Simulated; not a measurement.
# H_F in InF₃ by PBEsol and r²SCAN

H on an F site (H_F) in InF₃ (R3̄c), in a supercell of 64 atoms, run with PBEsol and with r²SCAN, both on PBEsol geometries, the first with 2 × 2 × 2 k-points, the second with 1 × 1 × 1 k-points. Chemical potentials are those of the pure elements in each functional. For F that is the F-rich limit. Other conditions shift all charge states alike, by an amount that depends on the compounds of H too. Each panel has its own valence edge at zero. The table lists the levels that lie inside the gap in both.

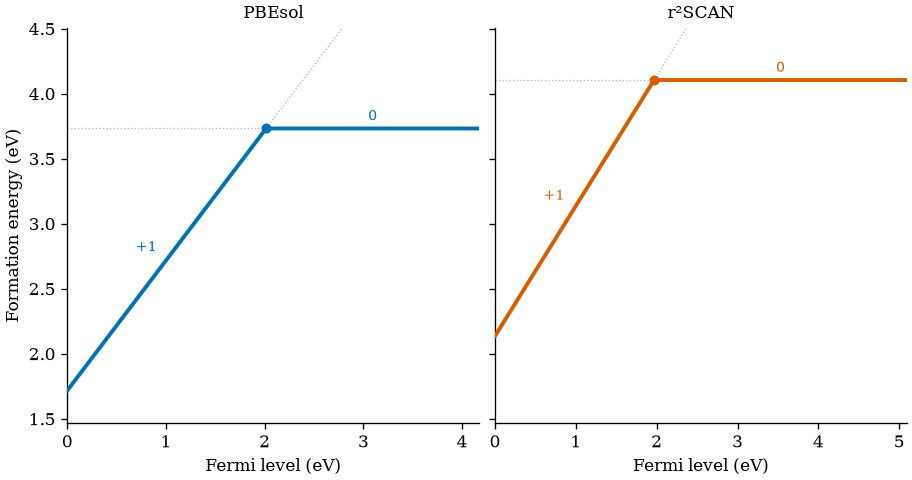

| level above the valence edge (eV) | PBEsol | r²SCAN |
| --- | --- | --- |
| ε(+1/0) | 2.01 | 1.97 |
| gap | 4.17 | 5.10 |

The gap opens from 4.17 eV in PBEsol to 5.10 eV in r²SCAN. Through the gap the lowest state goes +1 → 0 in both. ε(+1/0) moves down by 0.05 eV, counted from each one's valence edge. Under these conditions the neutral defect costs 3.73 eV in PBEsol and 4.10 eV in r²SCAN. The k-points differ too, so differences of a tenth of an eV needn't come from the functional. Charge states from +1 to −1 were run. Charges whose carriers would sit in a band of the host aren't drawn. Dotted lines continue the other charge states.

Unless a measurement is named, the values are calculated.

Measured cost of this study's runs, whether or not they are used above, all on 4 threads of Arm Neoverse V1, shared host:

| run | level | formula | atoms | charge | k-mesh | cutoff | runs | wall time |
| --- | --- | --- | --- | --- | --- | --- | --- | --- |
| relaxation of atoms | PBEsol, spin-polarised | In16HF47 | 64 | -1 | 1×1×1 | 420 eV | 1 | 2.9 min |
| relaxation of atoms | PBEsol | In16HF47 | 64 | 0 | 1×1×1 | 420 eV | 1 | 79 s |
| relaxation of atoms | PBEsol, spin-polarised | In16HF47 | 64 | +1 | 1×1×1 | 420 eV | 1 | 17 min |
| relaxation of atoms and bands | PBEsol | InF3 | 8 | 0 | 2×2×2 | 420 eV | 1 | 4.5 s |
| SCF and fields at the nuclei, from a saved state | PBEsol, spin-polarised | In16HF47 | 64 | -1 | 2×2×2 | 420 eV | 1 | 3.9 min |
| SCF, from a saved state | PBEsol | In16HF47 | 64 | 0 | 2×2×2 | 420 eV | 3 | 99 s to 1.9 min each |
| SCF and fields at the nuclei, from a saved state | PBEsol, spin-polarised | In16HF47 | 64 | +1 | 2×2×2 | 420 eV | 1 | 4.1 min |
| SCF and bands | PBEsol | InF3 | 8 | 0 | 4×4×4 | 420 eV | 1 | 4.7 s |
| place-levels (post-processing) | PBEsol | In16HF47 | 64 | 0 | – | – | 1 | 0.38 s |
| SCF | r2SCAN, spin-polarised | In16HF47 | 64 | -1 | 1×1×1 | 500 eV | 1 | 2 min |
| SCF | r2SCAN | In16HF47 | 64 | 0 | 1×1×1 | 500 eV | 1 | 39 s |
| SCF | r2SCAN, spin-polarised | In16HF47 | 64 | +1 | 1×1×1 | 500 eV | 1 | 2.1 min |
| SCF and bands | r2SCAN | InF3 | 8 | 0 | 2×2×2 | 500 eV | 1 | 7.9 s |
| place-levels (post-processing) | r2SCAN | In16HF47 | 64 | 0 | – | – | 1 | 0.21 s |

Each time is that of one step. Some steps read the files of earlier runs, which need not all be listed here.
